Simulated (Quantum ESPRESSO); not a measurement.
**Band-structure run of LiRh (part 1 of 3)**

System: LiRh (P-6m2, 2 atoms in the cell).
Method: Kohn-Sham DFT of a periodic cell, LDA, spin-orbit coupling, PseudoDojo 0.4 FR PBE standard, no spin polarisation (Quantum ESPRESSO 7.5).

The structure derives from a Materials Project entry.

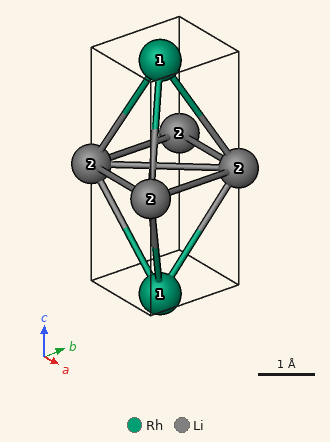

Fig. 1: The structure as given in the input (ball-and-stick view of the cell of the calculation, seen slightly off an axis; atoms are numbered from 1 in the order of the input).

### Key numbers

```csv
quantity,value
outcome,converged
space group (tolerance 0.01 Å),P-6m2 (187)
electrons treated,20
free energy,−3380.7421 eV
Fermi energy,12.143 eV
gap on the k-point mesh,none (metallic)
pressure,−6.08 GPa
largest force (length of the vector),under 0.001 eV/Å
hardware,"1 thread of Arm Neoverse V1, 24 GiB of memory available, shared host"
wall time,3.4 min
peak memory,0.24 GiB
```

### Remarks

The record of the run, not the program, notes: potentials made for another functional. Points of doubt noted for this run: potentials made for another functional.

### The input
```
&CONTROL
  calculation = 'scf'
  prefix = 'pwscf'
  outdir = './tmp'
  pseudo_dir = './pseudo'
  tprnfor = .true.
  tstress = .true.
  disk_io = 'low'
/
&SYSTEM
  ibrav = 0
  A = 2.65230046
  nat = 2
  ntyp = 2
  ecutwfc = 88
  nbnd = 32
  input_dft = 'pz'
  occupations = 'smearing'
  smearing = 'fd'
  degauss = 0.00367493
  noncolin = .true.
  lspinorb = .true.
/
&ELECTRONS
  conv_thr = 4d-10
  electron_maxstep = 120
  mixing_beta = 0.5
/
ATOMIC_SPECIES
Rh   102.9055 Rh.upf
Li     6.9400 Li.upf
CELL_PARAMETERS alat
   1.0000000001    0.0000000000    0.0000000000
  -0.5000000000    0.8660254038    0.0000000000
   0.0000000000    0.0000000000    1.6312648115
ATOMIC_POSITIONS alat
Rh     0.5000000001    0.2886751346    0.0000000000
Li     0.0000000000    0.0000000000    0.8156324058
K_POINTS automatic
11 11 6 0 0 0
```

### File bands.in
```
&CONTROL
  calculation = 'bands'
  prefix = 'pwscf'
  outdir = './tmp'
  pseudo_dir = './pseudo'
  disk_io = 'low'
  verbosity = 'high'
/
&SYSTEM
  ibrav = 0
  A = 2.65230046
  nat = 2
  ntyp = 2
  ecutwfc = 88
  nbnd = 32
  input_dft = 'pz'
  occupations = 'smearing'
  smearing = 'fd'
  degauss = 0.00367493
  noncolin = .true.
  lspinorb = .true.
/
&ELECTRONS
  conv_thr = 1d-08
  electron_maxstep = 120
  mixing_beta = 0.5
  diago_full_acc = .true.
/
ATOMIC_SPECIES
Rh   102.9055 Rh.upf
Li     6.9400 Li.upf
CELL_PARAMETERS alat
   1.0000000001    0.0000000000    0.0000000000
  -0.5000000000    0.8660254038    0.0000000000
   0.0000000000    0.0000000000    1.6312648115
ATOMIC_POSITIONS alat
Rh     0.5000000001    0.2886751346    0.0000000000
Li     0.0000000000    0.0000000000    0.8156324058
K_POINTS crystal
60
 0.0000000000  0.0000000000  0.0000000000 1
 0.0625000000  0.0000000000  0.0000000000 1
 0.1250000000  0.0000000000  0.0000000000 1
 0.1875000000  0.0000000000  0.0000000000 1
 0.2500000000  0.0000000000  0.0000000000 1
 0.3125000000  0.0000000000  0.0000000000 1
 0.3750000000  0.0000000000  0.0000000000 1
 0.4375000000  0.0000000000  0.0000000000 1
 0.5000000000  0.0000000000  0.0000000000 1
 0.4583333333  0.0833333333  0.0000000000 1
 0.4166666667  0.1666666667  0.0000000000 1
 0.3750000000  0.2500000000  0.0000000000 1
 0.3333333333  0.3333333333  0.0000000000 1
 0.2962962963  0.2962962963  0.0000000000 1
 0.2592592593  0.2592592593  0.0000000000 1
 0.2222222222  0.2222222222  0.0000000000 1
 0.1851851852  0.1851851852  0.0000000000 1
 0.1481481481  0.1481481481  0.0000000000 1
 0.1111111111  0.1111111111  0.0000000000 1
 0.0740740741  0.0740740741  0.0000000000 1
 0.0370370370  0.0370370370  0.0000000000 1
 0.0000000000  0.0000000000  0.0000000000 1
 0.0000000000  0.0000000000  0.1250000000 1
 0.0000000000  0.0000000000  0.2500000000 1
 0.0000000000  0.0000000000  0.3750000000 1
 0.0000000000  0.0000000000  0.5000000000 1
 0.0625000000  0.0000000000  0.5000000000 1
 0.1250000000  0.0000000000  0.5000000000 1
 0.1875000000  0.0000000000  0.5000000000 1
 0.2500000000  0.0000000000  0.5000000000 1
 0.3125000000  0.0000000000  0.5000000000 1
 0.3750000000  0.0000000000  0.5000000000 1
 0.4375000000  0.0000000000  0.5000000000 1
 0.5000000000  0.0000000000  0.5000000000 1
 0.4666666667  0.0666666667  0.5000000000 1
 0.4333333333  0.1333333333  0.5000000000 1
 0.4000000000  0.2000000000  0.5000000000 1
 0.3666666667  0.2666666667  0.5000000000 1
 0.3333333333  0.3333333333  0.5000000000 1
 0.3000000000  0.3000000000  0.5000000000 1
 0.2666666667  0.2666666667  0.5000000000 1
 0.2333333333  0.2333333333  0.5000000000 1
 0.2000000000  0.2000000000  0.5000000000 1
 0.1666666667  0.1666666667  0.5000000000 1
 0.1333333333  0.1333333333  0.5000000000 1
 0.1000000000  0.1000000000  0.5000000000 1
 0.0666666667  0.0666666667  0.5000000000 1
 0.0333333333  0.0333333333  0.5000000000 1
 0.0000000000  0.0000000000  0.5000000000 1
 0.5000000000  0.0000000000  0.5000000000 1
 0.5000000000  0.0000000000  0.4000000000 1
 0.5000000000  0.0000000000  0.3000000000 1
 0.5000000000  0.0000000000  0.2000000000 1
 0.5000000000  0.0000000000  0.1000000000 1
 0.5000000000  0.0000000000  0.0000000000 1
 0.3333333333  0.3333333333  0.0000000000 1
 0.3333333333  0.3333333333  0.1250000000 1
 0.3333333333  0.3333333333  0.2500000000 1
 0.3333333333  0.3333333333  0.3750000000 1
 0.3333333333  0.3333333333  0.5000000000 1
```

Command:
```bash
OMP_NUM_THREADS=1 pw.x -in pw.in > pw.out
OMP_NUM_THREADS=1 pw.x -in bands.in > bands.out
```

### The program's output
```
This program is part of the open-source Quantum ESPRESSO suite
     for quantum simulation of materials; please cite
         "P. Giannozzi et al., J. Phys.:Condens. Matter 21 395502 (2009);
         "P. Giannozzi et al., J. Phys.:Condens. Matter 29 465901 (2017);
         "P. Giannozzi et al., J. Chem. Phys. 152 154105 (2020);
          URL
     in publications or presentations arising from this work. More details at

     IMPORTANT: XC functional enforced from input :
     Exchange-correlation= PZ
                           (   1   1   0   0   0   0   0)
     Any further DFT definition will be discarded
     Please, verify this is what you really want

     Message from routine setup:
     using ibrav=0 with symmetry is DISCOURAGED, use correct ibrav instead

     G-vector sticks info
     --------------------
     sticks:   dense  smooth     PW     G-vecs:    dense   smooth      PW
     Sum         595     595    187                19843    19843    3285

     Using Slab Decomposition

     bravais-lattice index     =            0
     lattice parameter (alat)  =       5.0121  a.u.
     unit-cell volume          =     177.8770 (a.u.)^3
     number of atoms/cell      =            2
     number of atomic types    =            2
     number of electrons       =        20.00
     number of Kohn-Sham states=           32
     kinetic-energy cutoff     =      88.0000  Ry
     charge density cutoff     =     352.0000  Ry
     scf convergence threshold =      4.0E-10
     mixing beta               =       0.5000
     number of iterations used =            8  plain     mixing
     Exchange-correlation= PZ
                           (   1   1   0   0   0   0   0)
     Non magnetic calculation with spin-orbit

     celldm(1)=   5.012121  celldm(2)=   0.000000  celldm(3)=   0.000000
     celldm(4)=   0.000000  celldm(5)=   0.000000  celldm(6)=   0.000000

     crystal axes: (cart. coord. in units of alat)
               a(1) = (   1.000000   0.000000   0.000000 )
               a(2) = (  -0.500000   0.866025   0.000000 )
               a(3) = (   0.000000   0.000000   1.631265 )

     reciprocal axes: (cart. coord. in units 2 pi/alat)
               b(1) = (  1.000000  0.577350 -0.000000 )
               b(2) = (  0.000000  1.154701  0.000000 )
               b(3) = (  0.000000 -0.000000  0.613021 )

     PseudoPot. # 1 for Rh read from file:
     Rh.upf
     Pseudo is Norm-conserving + core correction, Zval = 17.0
     Generated using ONCVPSP code by D. R. Hamann
     Using radial grid of 1568 points, 10 beta functions with:
                l(1) =   0
                l(2) =   0
                l(3) =   1
                l(4) =   1
                l(5) =   1
                l(6) =   1
                l(7) =   2
                l(8) =   2
                l(9) =   2
               l(10) =   2

     PseudoPot. # 2 for Li read from file:
     Li.upf
     Pseudo is Norm-conserving, Zval =  3.0
     Generated using ONCVPSP code by D. R. Hamann
     Using radial grid of 1944 points,  6 beta functions with:
                l(1) =   0
                l(2) =   0
                l(3) =   1
                l(4) =   1
                l(5) =   1
                l(6) =   1

     atomic species   valence    mass     pseudopotential
     Rh               17.00   102.90550     Rh( 1.00)
     Li                3.00     6.94000     Li( 1.00)

     12 Sym. Ops. (no inversion) found

   Cartesian axes

     site n.     atom                  positions (alat units)
         1        Rh     tau(   1) = (   0.5000000   0.2886751   0.0000000  )
         2        Li     tau(   2) = (   0.0000000   0.0000000   0.8156324  )

     number of k points=    64  Fermi-Dirac smearing, width (Ry)=  0.0037
                       cart. coord. in units 2pi/alat
        k(    1) = (   0.0000000   0.0000000   0.0000000), wk =   0.0013774
        k(    2) = (   0.0000000   0.0000000   0.1021702), wk =   0.0027548
        k(    3) = (   0.0000000   0.0000000   0.2043404), wk =   0.0027548
        k(    4) = (   0.0000000   0.0000000  -0.3065106), wk =   0.0013774
        k(    5) = (   0.0000000   0.1049728   0.0000000), wk =   0.0082645
        k(    6) = (   0.0000000   0.1049728   0.1021702), wk =   0.0165289
        k(    7) = (   0.0000000   0.1049728   0.2043404), wk =   0.0165289
        k(    8) = (   0.0000000   0.1049728  -0.3065106), wk =   0.0082645
        k(    9) = (   0.0000000   0.2099456   0.0000000), wk =   0.0082645
        k(   10) = (   0.0000000   0.2099456   0.1021702), wk =   0.0165289
        k(   11) = (   0.0000000   0.2099456   0.2043404), wk =   0.0165289
        k(   12) = (   0.0000000   0.2099456  -0.3065106), wk =   0.0082645
        k(   13) = (   0.0000000   0.3149183   0.0000000), wk =   0.0082645
        k(   14) = (   0.0000000   0.3149183   0.1021702), wk =   0.0165289
        k(   15) = (   0.0000000   0.3149183   0.2043404), wk =   0.0165289
        k(   16) = (   0.0000000   0.3149183  -0.3065106), wk =   0.0082645
        k(   17) = (   0.0000000   0.4198911   0.0000000), wk =   0.0082645
        k(   18) = (   0.0000000   0.4198911   0.1021702), wk =   0.0165289
        k(   19) = (   0.0000000   0.4198911   0.2043404), wk =   0.0165289
        k(   20) = (   0.0000000   0.4198911  -0.3065106), wk =   0.0082645
        k(   21) = (   0.0000000   0.5248639   0.0000000), wk =   0.0082645
        k(   22) = (   0.0000000   0.5248639   0.1021702), wk =   0.0165289
        k(   23) = (   0.0000000   0.5248639   0.2043404), wk =   0.0165289
        k(   24) = (   0.0000000   0.5248639  -0.3065106), wk =   0.0082645
        k(   25) = (   0.0909091   0.1574592   0.0000000), wk =   0.0082645
        k(   26) = (   0.0909091   0.1574592   0.1021702), wk =   0.0165289
        k(   27) = (   0.0909091   0.1574592   0.2043404), wk =   0.0165289
        k(   28) = (   0.0909091   0.1574592  -0.3065106), wk =   0.0082645
        k(   29) = (   0.0909091   0.2624319   0.0000000), wk =   0.0165289
        k(   30) = (   0.0909091   0.2624319   0.1021702), wk =   0.0330579
        k(   31) = (   0.0909091   0.2624319   0.2043404), wk =   0.0330579
        k(   32) = (   0.0909091   0.2624319  -0.3065106), wk =   0.0165289
        k(   33) = (   0.0909091   0.3674047   0.0000000), wk =   0.0165289
        k(   34) = (   0.0909091   0.3674047   0.1021702), wk =   0.0330579
        k(   35) = (   0.0909091   0.3674047   0.2043404), wk =   0.0330579
        k(   36) = (   0.0909091   0.3674047  -0.3065106), wk =   0.0165289
        k(   37) = (   0.0909091   0.4723775   0.0000000), wk =   0.0165289
        k(   38) = (   0.0909091   0.4723775   0.1021702), wk =   0.0330579
        k(   39) = (   0.0909091   0.4723775   0.2043404), wk =   0.0330579
        k(   40) = (   0.0909091   0.4723775  -0.3065106), wk =   0.0165289
        k(   41) = (   0.0909091   0.5773503   0.0000000), wk =   0.0082645
        k(   42) = (   0.0909091   0.5773503   0.1021702), wk =   0.0165289
        k(   43) = (   0.0909091   0.5773503   0.2043404), wk =   0.0165289
        k(   44) = (   0.0909091   0.5773503  -0.3065106), wk =   0.0082645
        k(   45) = (   0.1818182   0.3149183   0.0000000), wk =   0.0082645
        k(   46) = (   0.1818182   0.3149183   0.1021702), wk =   0.0165289
        k(   47) = (   0.1818182   0.3149183   0.2043404), wk =   0.0165289
        k(   48) = (   0.1818182   0.3149183  -0.3065106), wk =   0.0082645
        k(   49) = (   0.1818182   0.4198911   0.0000000), wk =   0.0165289
        k(   50) = (   0.1818182   0.4198911   0.1021702), wk =   0.0330579
        k(   51) = (   0.1818182   0.4198911   0.2043404), wk =   0.0330579
        k(   52) = (   0.1818182   0.4198911  -0.3065106), wk =   0.0165289
        k(   53) = (   0.1818182   0.5248639   0.0000000), wk =   0.0165289
        k(   54) = (   0.1818182   0.5248639   0.1021702), wk =   0.0330579
        k(   55) = (   0.1818182   0.5248639   0.2043404), wk =   0.0330579
        k(   56) = (   0.1818182   0.5248639  -0.3065106), wk =   0.0165289
        k(   57) = (   0.2727273   0.4723775   0.0000000), wk =   0.0082645
        k(   58) = (   0.2727273   0.4723775   0.1021702), wk =   0.0165289
        k(   59) = (   0.2727273   0.4723775   0.2043404), wk =   0.0165289
        k(   60) = (   0.2727273   0.4723775  -0.3065106), wk =   0.0082645
        k(   61) = (   0.2727273   0.5773503   0.0000000), wk =   0.0082645
        k(   62) = (   0.2727273   0.5773503   0.1021702), wk =   0.0165289
        k(   63) = (   0.2727273   0.5773503   0.2043404), wk =   0.0165289
        k(   64) = (   0.2727273   0.5773503  -0.3065106), wk =   0.0082645

     Dense  grid:    19843 G-vectors     FFT dimensions: (  30,  30,  50)

     Initial potential from superposition of free atoms

     starting charge      19.9948, renormalised to      20.0000
     Starting wfcs are   24 randomized atomic wfcs +    8 random wfcs

     Self-consistent Calculation

     iteration #  1     ecut=    88.00 Ry     beta= 0.50
     Davidson diagonalization with overlap
     ethr =  1.00E-02,  avg # of iterations =  5.1

     total energy              =    -248.31783366 Ry
     estimated scf accuracy    <       0.36875142 Ry

     iteration #  2     ecut=    88.00 Ry     beta= 0.50
     Davidson diagonalization with overlap
     ethr =  1.84E-03,  avg # of iterations =  2.1

     total energy              =    -248.40755646 Ry
     estimated scf accuracy    <       0.48078289 Ry

     iteration #  3     ecut=    88.00 Ry     beta= 0.50
     Davidson diagonalization with overlap
     ethr =  1.84E-03,  avg # of iterations =  1.2

     total energy              =    -248.47932864 Ry
     estimated scf accuracy    <       0.00238201 Ry

     iteration #  4     ecut=    88.00 Ry     beta= 0.50
     Davidson diagonalization with overlap
     ethr =  1.19E-05,  avg # of iterations =  4.8

     total energy              =    -248.47993003 Ry
     estimated scf accuracy    <       0.00024850 Ry

     iteration #  5     ecut=    88.00 Ry     beta= 0.50
     Davidson diagonalization with overlap
     ethr =  1.24E-06,  avg # of iterations =  1.7

     total energy              =    -248.47996189 Ry
     estimated scf accuracy    <       0.00000642 Ry

     iteration #  6     ecut=    88.00 Ry     beta= 0.50
     Davidson diagonalization with overlap
     ethr =  3.21E-08,  avg # of iterations =  2.0

     total energy              =    -248.47996266 Ry
     estimated scf accuracy    <       0.00000042 Ry

     iteration #  7     ecut=    88.00 Ry     beta= 0.50
     Davidson diagonalization with overlap
     ethr =  2.11E-09,  avg # of iterations =  1.4

     total energy              =    -248.47996267 Ry
     estimated scf accuracy    <       0.00000004 Ry

     iteration #  8     ecut=    88.00 Ry     beta= 0.50
     Davidson diagonalization with overlap
     ethr =  1.84E-10,  avg # of iterations =  2.0

     total energy              =    -248.47996268 Ry
     estimated scf accuracy    <          4.5E-09 Ry

     iteration #  9     ecut=    88.00 Ry     beta= 0.50
     Davidson diagonalization with overlap
     ethr =  2.26E-11,  avg # of iterations =  1.5

     End of self-consistent calculation

          k = 0.0000 0.0000 0.0000 (  2539 PWs)   bands (ev):

   -65.6711 -65.6711 -36.0590 -36.0590 -32.1525 -32.1525 -32.0792 -32.0792
   -31.9753 -31.9753   6.2662   6.2662   8.6136   8.6136   9.9751   9.9751
    10.3044  10.3044  12.3943  12.3943  12.5883  12.5883  12.9771  12.9771
    19.9161  19.9161  29.9949  29.9949  30.4475  30.4475  30.4656  30.4656

          k = 0.0000 0.0000 0.1022 (  2485 PWs)   bands (ev):

   -65.6711 -65.6711 -36.0593 -36.0593 -32.1730 -32.1730 -32.0792 -32.0792
   -31.9540 -31.9540   6.3280   6.3280   8.7425   8.7425   9.9769   9.9772
    10.3066  10.3066  12.3348  12.3348  12.4381  12.4381  12.5793  12.5799
    20.7956  20.7956  29.8688  29.8688  30.4223  30.4223  30.4307  30.4379

          k = 0.0000 0.0000 0.2043 (  2454 PWs)   bands (ev):

   -65.6711 -65.6711 -36.0600 -36.0600 -32.2052 -32.2052 -32.0792 -32.0792
   -31.9204 -31.9204   6.4496   6.4496   9.1708   9.1708   9.9808   9.9812
    10.3109  10.3109  11.1990  11.1990  12.3762  12.3762  12.5620  12.5626
    22.7950  22.7950  28.7885  28.7885  30.2290  30.2290  30.3266  30.3266

          k = 0.0000 0.0000-0.3065 (  2484 PWs)   bands (ev):

   -65.6711 -65.6711 -36.0604 -36.0604 -32.2187 -32.2187 -32.0792 -32.0792
   -31.9061 -31.9061   6.5087   6.5087   9.7672   9.7672   9.9830   9.9830
    10.2812  10.2812  10.3131  10.3131  12.3670  12.3670  12.5537  12.5537
    24.4403  24.4403  27.0878  27.0878  30.0554  30.0554  30.2625  30.2625

          k = 0.0000 0.1050 0.0000 (  2503 PWs)   bands (ev):

   -65.6639 -65.6639 -36.0752 -36.0752 -32.1633 -32.1633 -32.1125 -32.1125
   -31.9681 -31.9681   6.5645   6.5645   8.7273   8.7273   9.9138   9.9138
    10.4281  10.4281  11.4708  11.4708  12.4361  12.4361  14.1323  14.1323
    19.8982  19.8982  28.8632  28.8632  29.4611  29.4611  30.5660  30.5660

          k = 0.0000 0.1050 0.1022 (  2482 PWs)   bands (ev):

   -65.6639 -65.6639 -36.0756 -36.0755 -32.1808 -32.1799 -32.1132 -32.1129
   -31.9501 -31.9495   6.6329   6.6330   8.8471   8.8480   9.9144   9.9157
    10.4297  10.4305  11.3410  11.3460  12.4235  12.4237  13.5880  13.5913
    20.8521  20.8561  28.9118  28.9120  29.5415  29.5440  30.4111  30.4156

          k = 0.0000 0.1050 0.2043 (  2488 PWs)   bands (ev):

   -65.6639 -65.6639 -36.0762 -36.0762 -32.2089 -32.2082 -32.1136 -32.1135
   -31.9201 -31.9196   6.7672   6.7673   9.2508   9.2526   9.9160   9.9193
    10.4327  10.4348  10.8380  10.8455  12.3910  12.3915  12.8324  12.8373
    22.9445  22.9505  28.5614  28.5643  29.6310  29.6344  29.6880  29.6892

          k = 0.0000 0.1050-0.3065 (  2496 PWs)   bands (ev):

   -65.6639 -65.6639 -36.0765 -36.0765 -32.2208 -32.2208 -32.1137 -32.1137
   -31.9069 -31.9069   6.8322   6.8322   9.8609   9.8609   9.9291   9.9291
    10.1072  10.1072  10.4379  10.4379  12.3619  12.3619  12.6047  12.6047
    24.6745  24.6745  27.0690  27.0690  29.4545  29.4546  29.7474  29.7474

          k = 0.0000 0.2099 0.0000 (  2497 PWs)   bands (ev):

   -65.6445 -65.6445 -36.1200 -36.1200 -32.2450 -32.2450 -32.1435 -32.1435
   -31.9522 -31.9522   7.3159   7.3159   8.9814   8.9814   9.7373   9.7373
    10.4231  10.4231  11.0447  11.0447  12.2796  12.2796  15.6063  15.6063
    19.8248  19.8248  26.1345  26.1345  27.8627  27.8627  31.2788  31.2788

          k = 0.0000 0.2099 0.1022 (  2500 PWs)   bands (ev):

   -65.6445 -65.6445 -36.1203 -36.1202 -32.2492 -32.2468 -32.1531 -32.1525
   -31.9403 -31.9386   7.3968   7.3971   9.0694   9.0741   9.7328   9.7411
    10.3880  10.4106  11.0456  11.0469  12.2663  12.2666  14.7369  14.7432
    20.9926  21.0104  26.2972  26.3093  28.0548  28.0558  30.5256  30.5649

          k = 0.0000 0.2099 0.2043 (  2486 PWs)   bands (ev):

   -65.6444 -65.6444 -36.1207 -36.1207 -32.2562 -32.2537 -32.1676 -32.1666
   -31.9181 -31.9167   7.5524   7.5525   9.3501   9.3597   9.7279   9.7414
    10.3033  10.3402  11.0478  11.0496  12.2393  12.2396  13.4367  13.4475
    23.2504  23.2808  26.6748  26.7065  28.4902  28.4911  29.1437  29.1914

          k = 0.0000 0.2099-0.3065 (  2488 PWs)   bands (ev):

   -65.6444 -65.6444 -36.1209 -36.1209 -32.2589 -32.2589 -32.1726 -32.1726
   -31.9076 -31.9076   7.6246   7.6246   9.6232   9.6232   9.7160   9.7160
    10.2302  10.2302  11.0492  11.0492  12.2239  12.2239  12.8558  12.8558
    24.9794  24.9794  26.9460  26.9460  27.6119  27.6119  28.7437  28.7437

          k = 0.0000 0.3149 0.0000 (  2493 PWs)   bands (ev):
```
